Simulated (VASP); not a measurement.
# BN: the relaxed cell at several levels

Aim: relax BN at several levels and hold each cell against experiment. The levels: PBE, LDA, r2SCAN and PBE + D3(BJ). LASPH is on for some levels and off for others; the table marks which. The start is a cell from a database of measured crystal structures.

Method: PBE; plane waves and PAW (B, N), in the first sound run; inputs show where later runs differ, in VASP 6.6.1.

The experiments to compare with:

For BN, hexagonal layered, AA' stacking (commercial high-purity powder, 300 K), “Anisotropic thermo-mechanical response of layered hexagonal boron nitride and black phosphorus: application as a simultaneous pressure and temperature sensor” (2023, arxiv:2307.07533) gives, by synchrotron powder XRD, Le Bail: lattice constant a (a at 300 K) 2.5069 ± 0.0002 Å [300 K value from polynomial fit to temperature-dependent data]; lattice constant c (c at 300 K) 6.6706 ± 0.0007 Å [300 K value from linear fit to temperature-dependent data].

Report form: the programs' logs are mostly left out.

The database entry behind the starting cell differs from later determinations by our own check (about 0.3 % short, minor phase), so it need not match the best structure at ambient conditions.

### Step 1. The starting structure

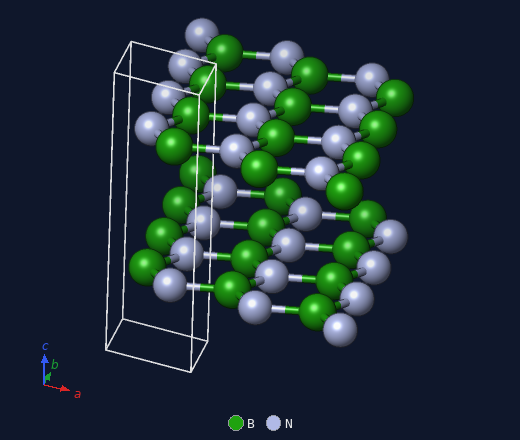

The starting structure, seen slightly off an axis (boron green, nitrogen light blue). 3×4×1 cells are drawn.

Structure file:

```
B N
1.0
     2.49824    0.00000    0.00000
    -1.24912    2.16354    0.00000
     0.00000    0.00000    6.63570
B N
2 2
Cartesian
  0.0000 1.4424 1.6589
  1.2491 0.7212 4.9768
  0.0000 1.4424 4.9768
  1.2491 0.7212 1.6589
```

### Step 2. Relaxation with PBE

The start need not lie at this functional's minimum. ISIF = 3 frees volume, shape and positions, and EDIFFG sets the threshold on forces and stress at which the search stops. PBE, the usual starting point, adds the gradient of the density.

Input file INCAR:

```
SYSTEM = BN
PREC = Accurate
ENCUT = 560
EDIFF = 1E-06
NELM = 100
ISMEAR = -1
SIGMA = 0.05
LREAL = .FALSE.
ALGO = Normal
GGA = PE
NBANDS = 14
LORBIT = 11
LWAVE = .FALSE.
LCHARG = .FALSE.
KPAR = 2
IBRION = 2
NSW = 60
ISIF = 3
EDIFFG = -0.01
```

Input file POSCAR:

```
BN
1.0
    2.4982400000      0.0000000000      0.0000000000
   -1.2491200000      2.1635393048      0.0000000000
    0.0000000000      0.0000000000      6.6357000000
B N
2 2
Direct
    0.3333333333      0.6666666667      0.2500000000
    0.6666666667      0.3333333333      0.7500000000
    0.3333333333      0.6666666667      0.7500000000
    0.6666666667      0.3333333333      0.2500000000
```

Input file KPOINTS:

```
Automatic mesh
0
Gamma
10 10 4
0 0 0
```

The projector-augmented-wave data sets are B and N (PBE family, release 64).

The run is started by

```bash
mpirun -np 2 vasp_std
```

Elapsed: 27 s, on 2 MPI ranks of Intel Xeon 6975P-C (Granite Rapids), shared host; peak memory 0.3 GiB; 52 s of CPU time.

The gap is read on the k-mesh alone, so it is an upper bound where the band edges lie off the mesh. The bonds form layers, held to each other by dispersion, which PBE lacks, so the spacing between them is unreliable. After so large a change of volume the plane waves of the start cell no longer fit, so the final stress carries a basis-set error. The run keeps the 24 symmetry operations of its start, so it cannot find a distortion of lower symmetry.

Step by step:

```tsv
step	energy less that of the first step (eV)	largest force (eV/Å)	pressure (GPa)	volume (Å³)
1	0.0000	0.0000	5.16	35.87
2	0.0164	0.0000	-6.60	37.39
3	-0.0099	0.0000	0.46	36.44
4	-0.0141	0.0000	0.41	36.69
5	-0.0247	0.0000	0.33	37.46
6	-0.0386	0.0000	0.21	39.01
7	-0.0412	0.0000	-0.09	42.09
8	-0.0443	0.0000	0.08	40.66
```

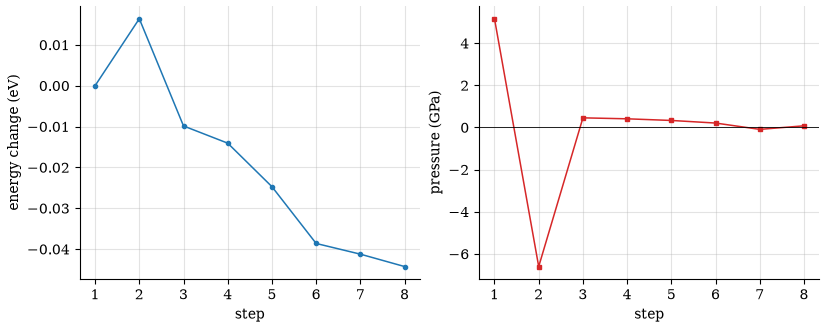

Energy and pressure along the relaxation.

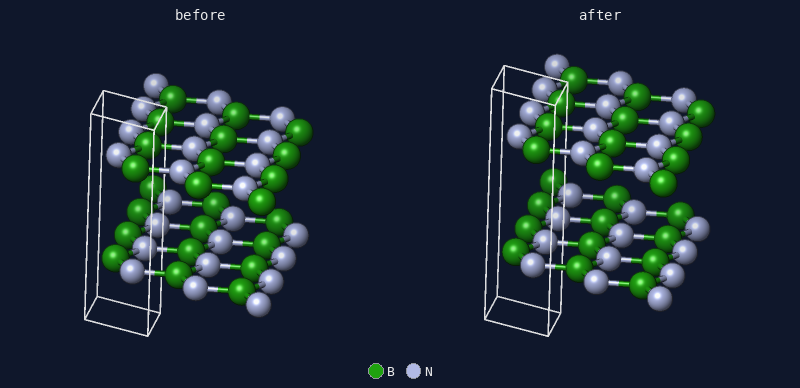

The structure before and after the relaxation, drawn at the same scale.

```tsv
cell as run	before	after	change
a (Å)	2.498	2.512	+0.6 %
b (Å)	2.498	2.512	+0.6 %
c (Å)	6.636	7.437	+12.1 %
volume (Å³/atom)	8.97	10.16	+13.4 %
```

The relaxed structure:

```xyz
4
Lattice="2.5125 0.0000 0.0000 -1.2562 2.1759 0.0000 0.0000 0.0000 7.4370" Properties=species:S:1:pos:R:3 pbc="T T T"
B     0.0000    1.4506    1.8593
B     1.2562    0.7253    5.5778
N     0.0000    1.4506    5.5778
N     1.2562    0.7253    1.8593
```

Numbers from this step:

```yaml
electrons: 16
bands: 14
irreducible_k_points: 42
symmetry_operations: 24
free_energy_toten: -35.19 eV
fermi_energy: 2.398 eV
pressure: 0.07762 GPa
metallic: no
valence_top_at_k: 0.3, 0.3, 0
conduction_bottom_at_k: 0.5, 0, 0
least_direct_gap_at_k: 0.3, 0.3, 0
scf_cycles_over_all_ionic_steps: 68
gap_on_the_k_mesh: 4.468 eV
least_direct_gap_on_the_k_mesh: 4.818 eV
```

It ends with forces that vanish by symmetry and a pressure of 0.08 GPa. The volume lies +13.4 % from that of the database's start. That is far more than a functional's usual error. The conventional cell has a = 2.512 and c = 7.437 Å.

### Step 3. Relaxation with LDA

This step: LDA; plane waves and PAW (B, N) (VASP 6.6.1).

LDA, the lowest rung, knows the local density alone.

INCAR: that of step 2 with these lines changed.

```diff
@@ -9,3 +9,3 @@
 ALGO = Normal
-GGA = PE
+GGA = CA
 NBANDS = 14
```

POSCAR is that of step 2.

KPOINTS is that of step 2.

The run is started by

```bash
mpirun -np 2 vasp_std
```

It took 22 s on 2 MPI ranks; peak memory 0.27 GiB.

The bonds form layers, held to each other by dispersion, which LDA lacks; its overbinding stands in for it by accident. The PAW data sets were made with PBE, though LDA sets exist; this is a small mismatch.

The steps of the relaxation:

```tsv
step	energy less that of the first step (eV)	largest force (eV/Å)	pressure (GPa)	volume (Å³)
1	0.0000	0.0000	-2.21	35.87
2	0.0046	0.0000	3.69	35.23
3	-0.0019	0.0000	-0.21	35.64
4	-0.0019	0.0000	-0.17	35.64
5	-0.0022	0.0000	-0.14	35.57
6	-0.0031	0.0000	-0.12	35.36
7	-0.0044	0.0000	-0.05	34.95
8	-0.0045	0.0000	0.14	34.13
9	-0.0049	0.0000	0.03	34.53
```

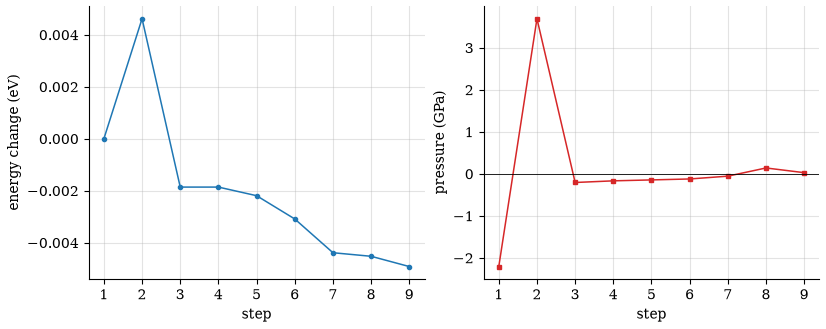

Energy and pressure along the relaxation.

```tsv
conventional cell, symmetrised	before	after	change
a (Å)	2.498	2.492	-0.3 %
b (Å)	2.498	2.492	-0.3 %
c (Å)	6.636	6.423	-3.2 %
volume (Å³/atom)	8.97	8.63	-3.7 %
```

Final coordinates:

```
B N
1.0
     2.49160    0.00000    0.00000
    -1.24580    2.15779    0.00000
     0.00000    0.00000    6.42296
B N
2 2
Direct
  0.33333 0.66667 0.25000
  0.66667 0.33333 0.75000
  0.33333 0.66667 0.75000
  0.66667 0.33333 0.25000
```

This step gave:

```yaml
free_energy_toten: -38.35 eV
fermi_energy: 3.499 eV
pressure: 0.02854 GPa
least_direct_gap_at_k: 0.5, 0, 0
scf_cycles_over_all_ionic_steps: 60
gap_on_the_k_mesh: 3.993 eV
least_direct_gap_on_the_k_mesh: 4.425 eV
```

It ends at 8.633 Å³/atom, -3.7 % from the start, with 0.03 GPa left. The conventional cell has a = 2.492 and c = 6.423 Å.

### Step 4. Relaxation with r2SCAN

This step: r2SCAN; plane waves and PAW (B, N) (VASP 6.6.1).

r2SCAN adds the kinetic-energy density, costs more than a GGA and is run with LASPH.

INCAR: that of step 3 with these lines changed.

```diff
@@ -9,3 +9,4 @@
 ALGO = Normal
-GGA = CA
+METAGGA = R2SCAN
+LASPH = .TRUE.
 NBANDS = 14
```

POSCAR is that of step 3.

KPOINTS is that of step 3.

The run is started by

```bash
mpirun -np 2 vasp_std
```

It took 89 s on 2 MPI ranks; peak memory 0.31 GiB; 2.9 min of CPU time.

The bonds form layers, held to each other by dispersion, which r2SCAN holds only at short range, so the spacing between them may come out too wide. The PAW data sets were made with PBE, which is usual practice but a small mismatch for other functionals.

Step by step:

```tsv
step	energy less that of the first step (eV)	largest force (eV/Å)	pressure (GPa)	volume (Å³)
1	0.0000	0.0000	1.61	35.87
2	0.0020	0.0000	-2.36	36.34
3	-0.0009	0.0000	0.17	36.03
4	-0.0013	0.0000	0.15	36.11
5	-0.0022	0.0000	0.12	36.33
6	-0.0032	0.0000	0.09	36.77
```

```tsv
conventional cell, symmetrised	before	after	change
a (Å)	2.498	2.502	+0.2 %
b (Å)	2.498	2.502	+0.2 %
c (Å)	6.636	6.780	+2.2 %
volume (Å³/atom)	8.97	9.19	+2.5 %
```

The relaxed structure:

```cif
data_structure
_symmetry_space_group_name_H-M 'P 1'
_symmetry_Int_Tables_number 1
_cell_length_a 2.5025
_cell_length_b 2.5025
_cell_length_c 6.7795
_cell_angle_alpha 90.000
_cell_angle_beta 90.000
_cell_angle_gamma 120.000
_cell_volume 36.77
loop_
_atom_site_label
_atom_site_type_symbol
_atom_site_fract_x
_atom_site_fract_y
_atom_site_fract_z
_atom_site_occupancy
B1 B 0.33333 0.66667 0.25000 1
B2 B 0.66667 0.33333 0.75000 1
N3 N 0.33333 0.66667 0.75000 1
N4 N 0.66667 0.33333 0.25000 1
```

It ends at 9.192 Å³/atom, +2.5 % from the start, with 0.09 GPa left. The conventional cell has a = 2.502 and c = 6.780 Å.

### Step 5. Relaxation with PBE + D3(BJ)

This step: PBE with D3(BJ); plane waves and PAW (B, N) (VASP 6.6.1).

A dispersion term adds the long-range attraction that semilocal functionals lack. D3 with Becke-Johnson damping keeps a finite attraction at short range.

INCAR: that of step 4 with these lines changed.

```diff
@@ -9,4 +9,4 @@
 ALGO = Normal
-METAGGA = R2SCAN
-LASPH = .TRUE.
+GGA = PE
+IVDW = 12
 NBANDS = 14
```

POSCAR is that of step 4.

KPOINTS is that of step 4.

The run is started by

```bash
mpirun -np 2 vasp_std
```

The job ended after 18 s (2 MPI ranks; peak memory 0.32 GiB).

Step by step:

```tsv
step	energy less that of the first step (eV)	largest force (eV/Å)	pressure (GPa)	volume (Å³)
1	0.0000	0.0000	2.44	35.87
2	0.0078	0.0000	-4.74	36.58
3	-0.0029	0.0000	-0.08	36.11
4	-0.0029	0.0000	-0.06	36.10
5	-0.0029	0.0000	-0.06	36.08
6	-0.0030	0.0000	-0.02	36.03
```

```tsv
conventional cell, symmetrised	before	after	change
a (Å)	2.498	2.507	+0.3 %
b (Å)	2.498	2.507	+0.3 %
c (Å)	6.636	6.620	-0.2 %
volume (Å³/atom)	8.97	9.01	+0.4 %
```

The relaxed structure:

```
B N
1.0
     2.50678    0.00000    0.00000
    -1.25339    2.17094    0.00000
     0.00000    0.00000    6.62016
B N
2 2
Direct
  0.33333 0.66667 0.25000
  0.66667 0.33333 0.75000
  0.33333 0.66667 0.75000
  0.66667 0.33333 0.25000
```

It ends at 9.007 Å³/atom, +0.4 % from the start, with -0.02 GPa left. The conventional cell has a = 2.507 and c = 6.620 Å. Against plain PBE, the dispersion term moves a by -0.2 % and c by -11.0 %.

### Step 6. The cells as a table

This step: relaxed cells at several levels; plane waves and PAW (VASP 6.6.1).

This step runs nothing: it gathers the runs above.

Lengths are those of the conventional cell; cost is the wall time of each run, as given at its step, times its ranks, without the set-up around it; LASPH differs between rows, which moves results and costs too. Results by level, by row:

```tsv
level	volume (Å³/atom)	change from the start (%)	a (Å)	c (Å)	cost (core minutes)	LASPH
PBE	10.16	13.4	2.512	7.437	0.9	off
LDA	8.63	-3.7	2.492	6.423	0.733	off
r2SCAN	9.19	2.5	2.502	6.78	2.97	on
PBE + D3(BJ)	9.01	0.4	2.507	6.62	0.607	off
```

### Step 7. Results

| Item | Value |
| --- | --- |
| volume, PBE | 10.16 Å³/atom |
| volume, LDA | 8.633 Å³/atom |
| volume, r2SCAN | 9.192 Å³/atom |
| volume, PBE + D3(BJ) | 9.007 Å³/atom |

What this shows: For BN the levels give volumes between 8.633 Å³/atom (LDA) and 10.16 Å³/atom (PBE), a spread of 17.7 %, while the cost of the finished runs spans a factor of 4.9. Within 1 % of experiment on every length: PBE + D3(BJ). The nearest, PBE + D3(BJ), is among the cheap ones. Thermal and zero-point expansion, often some tenths of a per cent in length, bear on this order: with the measured lengths lowered by an assumed 0.4 % the nearest is still PBE + D3(BJ). The costs hold the number of ionic steps as well as the price of the functional. Adding D3(BJ) to PBE changes the volume by -11.4 % (a by -0.2 % and c by -11.0 %). The bonds form layers, and the correction acts mostly on one axis: the spacing that dispersion holds. Within 0.02 Å all end in space group P6_3/mmc; the runs can't lower the symmetry of the start. LASPH is on for some levels and off for others, so differences between them are not the functional's alone. Each is a single relaxation on the plane waves of the start cell, so larger changes of volume carry a basis-set error that was not tested here.

Computed beside measured:

| quantity | measured | PBE | LDA | r2SCAN | PBE + D3(BJ) |
| --- | --- | --- | --- | --- | --- |
| lattice constant a (Å) | 2.5069 | 2.512 (+0.2 %) | 2.492 (-0.6 %) | 2.502 (-0.2 %) | 2.507 (-0.0 %) |
| lattice constant c (Å) | 6.6706 | 7.437 (+11.5 %) | 6.423 (-3.7 %) | 6.780 (+1.6 %) | 6.620 (-0.8 %) |

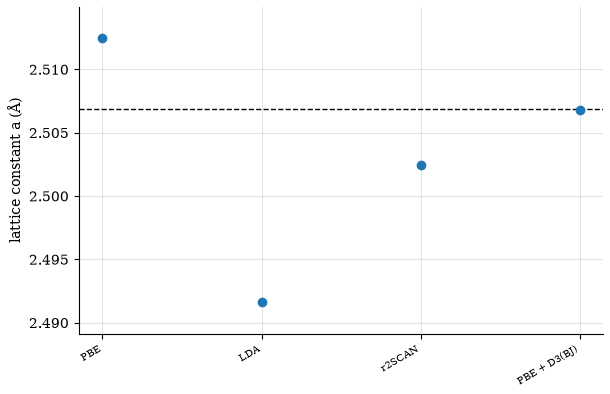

The lattice constant a by level; the dashed line is the measured value.

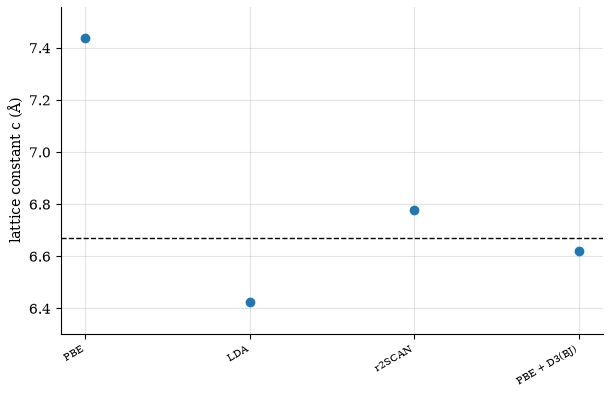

The lattice constant c by level; the dashed line is the measured value.

Measured values from arxiv:2307.07533 (2023).

**Verdict.** For the lattice constant a, of the levels listed nearest comes PBE + D3(BJ) (-0.0 %, good agreement) and farthest LDA (-0.6 %, good agreement). For the lattice constant c, of the levels listed nearest comes PBE + D3(BJ) (-0.8 %, good agreement) and farthest PBE (+11.5 %, a clear miss). The grades are ours: good and fair within 0.7 and 1.5 % for the lattice constant a and 0.8 and 2 % for the lattice constant c. For lattice constants the calculation has a static lattice, without zero-point motion or thermal expansion (measured at up to 300 K).

[Lines on the potential files, build, host, timing and source positions are cut from VASP's logs without a mark.]

[Logs are printed without paths, hosts, clocks, repeated set-up lines and the standing remarks that a program may print on its own settings, such as how far it seeks lower states.]

[Hosts, paths, dates, database ids (printed as entryN), source tags and the programs' standing remarks are cut or masked in the printed files.]

[A measured line is paired with the nearest computed mode of its activity, which favours agreement.]

[In band tables of VASP the shares of atoms and orbitals are scaled to a sum of 1 inside the atoms' spheres.]
